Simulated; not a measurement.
## Run report: H₂, geometry relaxation

The run: geometry relaxation of H₂. Method and program: RKS PBE0-D4/def2-TZVP.

Figures and captions count atoms from 1; the log counts them from 0 in places.

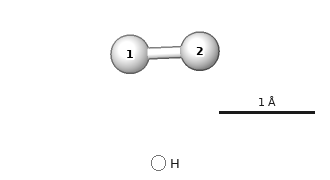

**Figure 1.** The starting structure (ball-and-stick view, seen at a tilt; atoms are numbered from 1 in the order of the input). Bond lengths as drawn: H–H 0.75 Å.

## Input file
```yaml
crystal:
  periodic: [false, false, false]
  atoms:
    - {symbol: H, position_ang: [1.440994, -0.773878, 2.848390]}
    - {symbol: H, position_ang: [1.078063, -0.910720, 3.487620]}
basis:
  gaussian: {orbitals: def2-TZVP}
hamiltonian: {xc: pbe0, dispersion: d4}
relax: {f_tol: 0.005, max_steps: 200}
```

Run on 8 threads of Intel Xeon, 54 GiB of memory available, shared host.

Launch command:
```bash
dft run in.yaml --threads 8 --pin off --events-out ev --progress --plain --max-ram 19148MiB
```

## Output
```
Functional definition: PBE0
  name "PBE0"
  cite "Adamo & Barone, J. Chem. Phys. 110, 6158 (1999) doi:10.1063/1.478522"
  cite "Perdew, Burke & Ernzerhof, Phys. Rev. Lett. 77, 3865 (1996) doi:10.1103/PhysRevLett.77.3865"
  parent pbe
  parameter a = 0.25
  parameter kappa = 0.804
  parameter beta = 0.06672455060314922
  exchange = (1 - a)*pbe_x(kappa = kappa, mu = beta*pi^2/3) + a*exact_x
  correlation = pbe_c(beta = beta)
88 factors; their error is unknown
mean field evaluation 1: about -31.7047 eV, gradient 5.0e0 eV
mean field evaluation 2: about -31.7888 eV, gradient 7.3e-1 eV
mean field evaluation 4: about -31.7886 eV, gradient 6.0e-2 eV
mean field evaluation 8: about -31.7886 eV, gradient 1.7e-5 eV
mean field -31.78860694 eV, -1.1682097580 hartree, gradient 1.7e-5 eV, S^2 0.000000; 0 other end points of the search recorded, 0 dependent functions left out
the calculation of the forces begins
reference -31.78862281 eV, -1.1682103413 hartree; 1, 1 occupied and 11, 11 virtual orbitals, 88 factors
relax step   1: F+E_penalty+E_count = -31.79021402 eV  Δ(F+E_penalty+E_count) = +0.000e0 eV  max|allowed force component| = 4.873e-2 eV/Å  Δτ_max = 0.0000 Å  (15 SCF iters, accepted)
these checks for a lower state are left out or cut short: starts, cluster_reference, orbital_swaps, neighbouring_geometries, increment
88 factors; their error is unknown
mean field evaluation 16: about -31.7887 eV, gradient 6.7e-6 eV
mean field -31.78865272 eV, -1.1682114404 hartree, gradient 6.7e-6 eV, S^2 0.000000; 0 other end points of the search recorded, 0 dependent functions left out
the calculation of the forces begins
reference -31.78866859 eV, -1.1682120234 hartree; 1, 1 occupied and 11, 11 virtual orbitals, 88 factors
relax step   2: F+E_penalty+E_count = -31.79025927 eV  Δ(F+E_penalty+E_count) = -4.525e-5 eV  max|allowed force component| = 1.135e-3 eV/Å  Δτ_max = 0.0008 Å  (14 SCF iters, accepted)
88 factors; their error is unknown
mean field -31.78865272 eV, -1.1682114404 hartree, gradient 6.7e-6 eV, S^2 0.000000; 1 other end points of the search recorded, 0 dependent functions left out
the calculation of the forces begins
reference -31.78866859 eV, -1.1682120234 hartree; 1, 1 occupied and 11, 11 virtual orbitals, 88 factors
Total energy: -31.79027514 eV, -1.1682710630 hartree
Atom 0 at     1.440618    -0.774020     2.849052 Å, force    -0.000644    -0.000243     0.001135 eV/Å
Atom 1 at     1.078439    -0.910578     3.486958 Å, force     0.000644     0.000243    -0.001135 eV/Å
Dipole moment:     0.000000     0.000000    -0.000000 e Å
```

## Trajectory as extended XYZ (Å, eV, eV/Å), 2 frames, from step=1 to step=2
```
2
Properties=species:S:1:pos:R:3:forces:R:3 step=1 energy=-31.79021
H     1.4410   -0.7739    2.8484   -0.0277  -0.0104   0.0487
H     1.0781   -0.9107    3.4876    0.0277   0.0104  -0.0487
2
Properties=species:S:1:pos:R:3:forces:R:3 step=2 energy=-31.79026
H     1.4406   -0.7740    2.8491   -0.0006  -0.0002   0.0011
H     1.0784   -0.9106    3.4870    0.0006   0.0002  -0.0011
```

## Key numbers

| quantity | value |
| --- | --- |
| outcome | converged |
| total energy | −31.7903 eV |
| mean-field energy | −31.7887 eV |
| dispersion energy | −0.0016 eV |
| SCF solution under orbital rotations | stable |
| largest force (length of the vector) at the end | 0.001 eV/Å |
| dipole moment | 0.00 D |
| peak memory | 0.6 GiB |

Run time: the PBE0-D4/def2-TZVP relaxation behind this (2 atoms in its input) took 0.15 s on 8 threads of Intel Xeon Platinum 8488C. The machine was shared with other jobs. The program was a development build.
